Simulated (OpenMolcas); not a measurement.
# Cr⁴⁺ among point charges: CASSCF and CASPT2 levels and susceptibility

How does a field of 6 point charges split the states of Cr⁴⁺, and what χT follows?

The numbers are computed with OpenMolcas 26.06 (state-averaged CASSCF and CASPT2, spin-orbit coupling by RASSI with atomic mean-field integrals), except any that are marked as measured or tabulated.

### 1 The atom as given

| Property | Result |
| --- | --- |
| Species | Cr⁴⁺ (chromium, Z = 24, 20 electrons) |
| Basis | ANO-RCC-VDZP [5s4p2d1f], 34 functions |
| Scalar Hamiltonian | DKH2, point nucleus |
| Inactive shells | 1s 2s 2p 3s 3p |
| Active space | 2 electrons in 5 orbitals (3d) |
| Some configurations of this space | 3d² |
| Orbitals | optimised for each spin and parity, averaged over all roots |

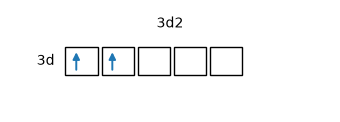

The shells outside the core, filled by Hund's rule for the drawing.

The ion sits among 6 point charges of -2 e arranged as an octahedron (Oh), 1.91 Å from the ion.

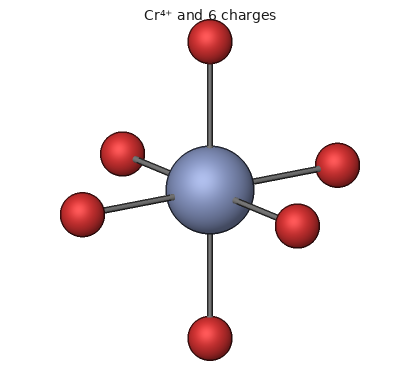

The ion and the point charges (red).

The work runs as a chain of OpenMolcas steps in one folder; each step below is one input file. Labels, J, g values, rates, χT and fits are worked out afterwards by a script from the matrices that RASSI stores. The input lists half of the charges; inversion (Group=XYZ) makes the rest.

### 2 GATEWAY and SEWARD: basis and integrals

The input, a.inp:

```
&GATEWAY
Coord
1

Cr 0.0 0.0 0.0
Basis=ANO-RCC-VDZP
Group=XYZ
NoMove
AngMom=0.0 0.0 0.0
AMFI
XField
3 Angstrom 0
1.910000 0.000000 0.000000 -2.000000
0.000000 1.910000 0.000000 -2.000000
0.000000 0.000000 1.910000 -2.000000
&SEWARD
```

Log:

```text
Basis set label: CR.ANO-RCC...5S4P2D1F.

      Electronic valence basis set:
      ------------------
      Associated Effective Charge  24.000000 au
      Associated Actual Charge     24.000000 au
      Nuclear Model: Point charge

      Shell  nPrim  nBasis  Cartesian Spherical Contaminant
         s      21       5        X
         p      15       4        X
         d      10       2                 X
         f       6       1                 X
                  Relativistic Douglas-Kroll-Hess integrals:
                    - DKH order of Hamiltonian: 2
                    - DKH order of Properties : 0
                  Atomic mean-field integrals
```

### 3 CASSCF: triplets of even parity, 10 roots

The input, a.inp:

```
&RASSCF
FileOrb=start.orb
Symmetry=1
Spin=3
nActEl=2 0 0
Inactive=3 6
Ras2=5 0
CIRoot=10 10 1
SDav=10
CIMx=300
Iter=120 100
PrWF=0.3
OrbListing=Nothing
MaxOrb=0
>>> COPY $Project.JobIph JOB001
```

start.orb holds the contracted functions of the basis, ordered by shell, or the orbitals of the step before.

Log (excerpt; [...] marks lines left out):

```text
[...]
      Number of active orbitals                  5
[...]
      Spin quantum number                      1.0
[...]
      Active orbitals                            5   0
[...]
      Number of CSFs                            10
      Number of root(s) required                10
[...]
      Convergence after  7 iterations
[...]
      Natural orbitals and occupation numbers for root  1
      sym 1:   0.140783   0.859217   0.000000   0.859217   0.140783
      Natural orbitals and occupation numbers for root  2
      sym 1:   0.941225   0.941225  -0.000000   0.058775   0.058775
      Natural orbitals and occupation numbers for root  3
      sym 1:   0.941020   0.058980   0.058980   0.941020   0.000000
::    RASSCF root number  1 Total energy:  -1059.31037694
::    RASSCF root number  2 Total energy:  -1059.31037694
::    RASSCF root number  3 Total energy:  -1059.31037694
[...]
::    RASSCF root number  7 Total energy:  -1059.27680830
::    RASSCF root number  8 Total energy:  -1059.21135214
::    RASSCF root number  9 Total energy:  -1059.21135214
::    RASSCF root number 10 Total energy:  -1059.21135214
```

### 4 CASSCF: singlets of even parity, 15 roots

The input, a.inp:

```
&RASSCF
FileOrb=start.orb
Symmetry=1
Spin=1
nActEl=2 0 0
Inactive=3 6
Ras2=5 0
CIRoot=15 15 1
SDav=15
CIMx=300
Iter=120 100
PrWF=0.3
OrbListing=Nothing
MaxOrb=0
>>> COPY $Project.JobIph JOB002
```

Log (excerpt; [...] marks lines left out):

```text
[...]
      Number of active orbitals                  5
[...]
      Spin quantum number                      0.0
[...]
      Active orbitals                            5   0
[...]
      Number of CSFs                            15
      Number of root(s) required                15
[...]
      Convergence after  7 iterations
[...]
      Natural orbitals and occupation numbers for root  1
      sym 1:   0.327580   0.283498   0.715990   0.672738   0.000194
      Natural orbitals and occupation numbers for root  2
      sym 1:   0.789373   0.001664   0.207873   0.700588   0.300502
      Natural orbitals and occupation numbers for root  3
      sym 1:   0.837951   0.009335   0.638241   0.362913   0.151560
::    RASSCF root number  1 Total energy:  -1059.23303023
::    RASSCF root number  2 Total energy:  -1059.23303023
::    RASSCF root number  3 Total energy:  -1059.23303023
[...]
::    RASSCF root number 12 Total energy:  -1059.18081179
::    RASSCF root number 13 Total energy:  -1059.17613727
::    RASSCF root number 14 Total energy:  -1059.17613727
::    RASSCF root number 15 Total energy:  -1059.01851326
```

### 5 RASSI: spin-orbit coupling between the states

The input, a.inp:

```
&RASSI
NrOfJobIphs=2 10 15
1 2 3 4 5 6 7 8 9 10
1 2 3 4 5 6 7 8 9 10 11 12 13 14 15
IphNames
JOB001
JOB002
EJob
SpinOrbit
DIPRint=1.0
SOCoupling=1000.0
Subsets=2
Property=9
'ANGMOM' 1 'ANGMOM' 2 'ANGMOM' 3 'MLTPL  1' 1 'MLTPL  1' 2 'MLTPL  1' 3
'AMFI' 1 'AMFI' 2 'AMFI' 3
SOProperty=3
'ANGMOM' 1 'ANGMOM' 2 'ANGMOM' 3
```

Log (excerpt; [...] marks lines left out):

```text
SPIN-FREE ENERGIES:
  (Shifted by EMIN (a.u.) =      -1059.3103769391)
 SF State       Relative EMIN(au)   Rel lowest level(eV)    D:o, cm**(-1)      L_eff
     1             0.0000000000        0.0000000000              0.0000         3.0
     2             0.0000000000        0.0000000000              0.0000         3.0
     3             0.0000000000        0.0000000000              0.0000         3.0
     4             0.0151465427        0.4121584242           3324.2819         3.0
     5             0.0151465427        0.4121584242           3324.2819         3.0
     6             0.0151465427        0.4121584242           3324.2819         3.0
     7             0.0335686408        0.9134492516           7367.4651         3.0
    11             0.0773467132        2.1047112882          16975.6414         2.2
    12             0.0773467132        2.1047112882          16975.6414         2.2
    13             0.0773467132        2.1047112882          16975.6414         2.2
[...]
Eigenvalues of complex Hamiltonian:
   -----------------------------------
  (Shifted by EMIN (a.u.) =      -1059.3103769391)
 SO State       Relative EMIN(au)   Rel lowest level(eV)    D:o, cm**(-1)     J-value
     1            -0.0015813758        0.0000000000              0.0000         1.9
     2            -0.0015813758        0.0000000000              0.0000         2.1
     3            -0.0013112456        0.0073506185             59.2867         2.1
     4            -0.0013112456        0.0073506185             59.2867         2.2
     5            -0.0013112456        0.0073506185             59.2867         2.2
     6             0.0009767911        0.0696112677            561.4527         2.4
     7             0.0009767911        0.0696112677            561.4527         3.0
     8             0.0009767911        0.0696112677            561.4527         3.0
     9             0.0022601291        0.1045326736            843.1129         3.2
    10             0.0143863409        0.4345037067           3504.5087         2.4
    11             0.0145982350        0.4402696404           3551.0141         2.4
[...]
```

These steps took 5 s in all on 1 thread, shared host.

States without spin-orbit coupling:

| state | degeneracy | E (cm-1) | free-ion L (%) |
| --- | --- | --- | --- |
| 3T1 | 3 | 0 | F (99) |
| 3T2 | 3 | 3324 | F (100) |
| 3A2 | 1 | 7367 | F (100) |
| 1T2 | 3 | 16976 | D (94) |
| 1E | 2 | 18021 | D (83) |
| 3T1 | 3 | 21733 | P (99) |
| 1T2 | 3 | 26143 | G (94) |
| 1T1 | 3 | 28117 | G (100) |
| 1A1 | 1 | 28436 | G (98) |
| 1E | 2 | 29462 | G (83) |
| 1A1 | 1 | 64057 | S (98) |

With spin-orbit coupling:

| E (cm-1) | Degeneracy | Label | 2S+1 |
| --- | --- | --- | --- |
| 0.0 | 2 | E | 3 |
| 59.3 | 3 | T2 | 3 |
| 561.5 | 3 | T1 | 3 |
| 843.1 | 1 | A1 | 3 |
| 3505 | 1 | A2 | 3 |
| 3551 | 3 | T2 | 3 |
| 3786 | 3 | T1 | 3 |
| 3834 | 2 | E | 3 |
| 7763 | 3 | T2 | 3 |
| 17301 | 3 | T2 | 1 |
| 18321 | 2 | E | 1 |
| 21731 | 1 | A1 | 3 |
| 21914 | 3 | T1 | 3 |
| 22286 | 3 | T2 | 3 |
| 22301 | 2 | E | 3 |
| 26498 | 3 | T2 | 1 |
| 28469 | 3 | T1 | 1 |
| 28788 | 1 | A1 | 1 |
| 29820 | 2 | E | 1 |
| 64419 | 1 | A1 | 1 |

Powder χT (cm³ K/mol): 0.00 at 2 K, 0.01 at 5 K, 0.02 at 10 K, 0.03 at 20 K, 0.10 at 50 K, 0.21 at 100 K, 0.31 at 150 K, 0.41 at 200 K, 0.51 at 250 K, 0.60 at 300 K.

A ligand-field fit to the states below 45000 cm-1 gives 10Dq = 4135 cm-1, B = 1271 cm-1 and C = 4750 cm-1 (C/B = 3.74), with a deviation of 71 cm-1.

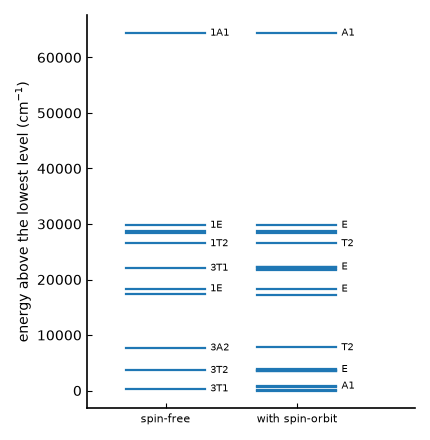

The states in the field without (left) and with (right) spin-orbit coupling.

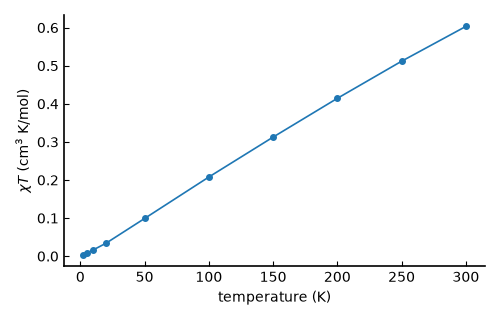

χT against temperature.

### 6 CASPT2: IPEA 0.25, imaginary shift 0.1 (closed shells correlated: 3s 3p)

The input, a.inp:

```
>>> COPY JOB001 $Project.JobIph
&CASPT2
Multistate=10 1 2 3 4 5 6 7 8 9 10
NoMult
Frozen=2 3
IPEA=0.25
Imaginary=0.1
MaxIter=60
WThr=0.0 0.3 0.05
PrWF=0.5
NoMix
>>> COPY JOB002 $Project.JobIph
&CASPT2
Multistate=15 1 2 3 4 5 6 7 8 9 10 11 12 13 14 15
NoMult
Frozen=2 3
IPEA=0.25
Imaginary=0.1
MaxIter=60
WThr=0.0 0.3 0.05
PrWF=0.5
NoMix
```

Log (excerpt; [...] marks lines left out):

```text
[...]
      Active orbitals                            5   0
[...]
      E2 (Variational):          -0.2301431800
      Total energy:           -1059.5405201191
[...]
::    CASPT2 Root  1     Total energy:  -1059.54052012
::    CASPT2 Root  2     Total energy:  -1059.53908304
[...]
::    CASPT2 Root 12     Total energy:  -1059.42139700
::    CASPT2 Root 13     Total energy:  -1059.41334047
::    CASPT2 Root 14     Total energy:  -1059.41345001
::    CASPT2 Root 15     Total energy:  -1059.28367255
```

This run took 1.4 s in all on 1 thread, shared host.

SS-CASPT2: lowest energy less the reference's lowest, -0.2292 hartree; reference weights 0.955 to 0.966.

Spin-free states, with their symmetry labels:

| state | degeneracy | E (cm-1) | free-ion L (%) |
| --- | --- | --- | --- |
| 3T1 | 3 | 0 | F (99) |
| 3T2 | 3 | 3355 | F (100) |
| 3A2 | 1 | 8132 | F (100) |
| 1T2 | 3 | 14046 | D (94) |
| 1E | 2 | 15405 | D (83) |
| 3T1 | 3 | 18883 | P (99) |
| 1T2 | 3 | 23814 | G (94) |
| 1A1 | 1 | 25934 | G (98) |
| 1T1 | 3 | 26832 | G (100) |
| 1E | 2 | 27691 | G (83) |
| 1A1 | 1 | 56161 | S (98) |

With spin-orbit coupling:

| E (cm-1) | Degeneracy | Label | 2S+1 |
| --- | --- | --- | --- |
| 0 | 2 | E | 3 |
| 59 | 3 | T2 | 3 |
| 560 | 3 | T1 | 3 |
| 840 | 1 | A1 | 3 |
| 3540 | 1 | A2 | 3 |
| 3590 | 3 | T2 | 3 |
| 3820 | 3 | T1 | 3 |
| 3860 | 2 | E | 3 |
| 8520 | 3 | T2 | 3 |
| 14380 | 3 | T2 | 1 |
| 15700 | 2 | E | 1 |
| 18880 | 1 | A1 | 3 |
| 19060 | 3 | T1 | 3 |
| 19440 | 3 | T2 | 3 |
| 19460 | 2 | E | 3 |
| 24170 | 3 | T2 | 1 |
| 26290 | 1 | A1 | 1 |
| 27180 | 3 | T1 | 1 |
| 28050 | 2 | E | 1 |
| 56530 | 1 | A1 | 1 |

Powder χT (cm³ K/mol): 0.00 at 2 K, 0.01 at 5 K, 0.02 at 10 K, 0.03 at 20 K, 0.10 at 50 K, 0.21 at 100 K, 0.31 at 150 K, 0.41 at 200 K, 0.51 at 250 K, 0.60 at 300 K.

A ligand-field fit to the states below 45000 cm-1 gives 10Dq = 5085 cm-1, B = 1114 cm-1 and C = 4440 cm-1 (C/B = 3.99), with a deviation of 616 cm-1.

### 7 The methods side by side

A. CASSCF
B. SS-CASPT2, IPEA 0.25, imaginary shift 0.1 (closed shells correlated: 3s 3p)

```csv
method,ground state,first state of that spin (cm-1),first gap with spin-orbit (cm-1),χT at 300 K
A,3T1,3T2 3324,59.3,0.60
B,3T1,3T2 3355,59.4,0.60
```

### 8 Outcome

| quantity | value |
| --- | --- |
| method | SS-CASPT2, IPEA 0.25, imaginary shift 0.1 (closed shells correlated: 3s 3p) |
| spin-free ground state | 3T1, 3-fold in its orbital part |
| first state of the same spin within the active space | 3T2 at 3350 cm⁻¹ |
| lowest level | 2-fold E, g = 0.00, 0.00, 0.00 |
| next level | 59.4 cm⁻¹ |
| χT at 300 K | 0.60 cm³ K/mol |
| effective moment at 300 K | 2.19 μB |

Cost by method:

```
                                              method  time of its own steps  time with the reference
                                           A. CASSCF                    5 s                      5 s
B. SS-CASPT2, IPEA 0.25, imaginary shift 0.1, +3s 3p                  1.4 s                    6.4 s
```

Times are of one thread on a shared host.

In words: The spin-free ground state (3T1) comes to 99 % from free-ion F terms and keeps the highest spin of the shell. χT at 300 K is 0.60, against 1.00 cm³ K/mol for the spin alone, so spin-orbit coupling lowers it. A ligand-field fit to the states below 45000 cm-1 gives 10Dq = 5085 cm-1, B = 1114 cm-1 and C = 4440 cm-1 (C/B = 3.99), with a deviation of 616 cm-1. CASPT2 does not keep the components of a term degenerate, and the means are used. The field of point charges can differ much from that of real complexes. This is an electrostatic model: the charges have no orbitals.
